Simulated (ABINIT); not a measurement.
BiOBr (P4/nmm), treated twice.

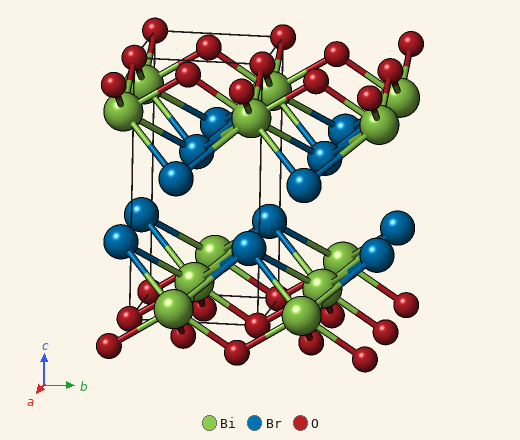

The structure (bismuth green, bromine blue, oxygen red). 2×2×1 cells are drawn. Some periodic images of atoms are drawn too.

The database entry behind the starting cell differs from later determinations by our own check (0.1 to 0.3 % short, probably kX units), so it need not match the best structure at ambient conditions.

```xyz
6
Lattice="3.9160 0.0000 0.0000 0.0000 3.9160 0.0000 0.0000 0.0000 8.0770" Properties=species:S:1:pos:R:3 pbc="T T T"
Bi    0.0000    1.9580    1.2439
Bi    1.9580    0.0000    6.8331
Br    0.0000    1.9580    5.2743
Br    1.9580    0.0000    2.8027
O     0.0000    0.0000    0.0000
O     1.9580    1.9580    0.0000
```

The cell and positions come from the Crystallography Open Database and are kept as given unless a step says otherwise. Spin-orbit coupling is left out unless a run names it.

The first (ABINIT, G0W0 on PBEsol, norm-conserving files, 4×4×2 mesh, 139 bands, screening to 108.8 eV, Godby-Needs plasmon pole) moved the gap on the mesh from 2.21 eV to 3.64 eV.

What gap does the second give (ABINIT, QSGW on PBEsol, norm-conserving files, 4×4×2 mesh, 139 bands, screening to 108.8 eV, Godby-Needs plasmon pole, carried to self-consistency)?

3.79 eV, that is +0.15 eV from the first. Updating levels and orbitals weakens the screening, and without vertex terms the gap overshoots.

A denser mesh or path gives a starting gap of 2.10 eV: the GW mesh misses a band edge, so its gaps are not the fundamental one.

The 4×4×2 mesh is coarse for this cell, which bears on the long-range parts of exchange and screening.

Measured cost of this study's runs, whether or not they are used above (ABINIT, PBEsol, BiBrO, 6 atoms, cutoff 42 Ha), all on 24 MPI ranks of Arm Neoverse N1, shared host:

| run | k-mesh | bands | screening cutoff | frequencies | runs | wall time |
| --- | --- | --- | --- | --- | --- | --- |
| SCF | 6×6×4 | – | – | – | 1 | 2.1 min |
| states at fixed density | 4×4×2 | 151 | – | – | 1 | 2.3 min |
| screening | 4×4×2 | 139 | 4 Ha | plasmon pole | 1 | 4.1 min |
| G0W0 self-energy | 4×4×2 | 139 | 4 Ha | plasmon pole | 1 | 27 s |
| QSGW self-energy, one cycle | 4×4×2 | 139 | 4 Ha | plasmon pole | 8 | 7 to 9.9 min each |
| screening, one cycle | 4×4×2 | 139 | 4 Ha | plasmon pole | 14 | 49 s to 2.9 min each |

Each time is that of one step. Some steps read the files of earlier runs, which need not all be listed here.

[Paths, hosts, dates, memory and timing lines, banners, echoed tables and standing remarks are left out of the program output.]

[Logs are printed without paths, hosts, clocks, repeated set-up lines and the standing remarks that a program may print on its own settings, such as how far it seeks lower states.]

[Runs of the session that timed out or met a known fault of the program may be left out.]

[Hosts, paths, dates, database ids (printed as entryN), source tags and the programs' standing remarks are cut or masked in the printed files.]

[G0W0 gaps are taken among the corrected bands and points alone; a level outside them can change the order at an edge.]

[Where the unnamed code stands beside ABINIT at settings called matched, ABINIT's density can come from a denser mesh and the files from another edition; pairs whose starting gaps differed by over 0.03 eV were left out, so agreement reads better than it is.]
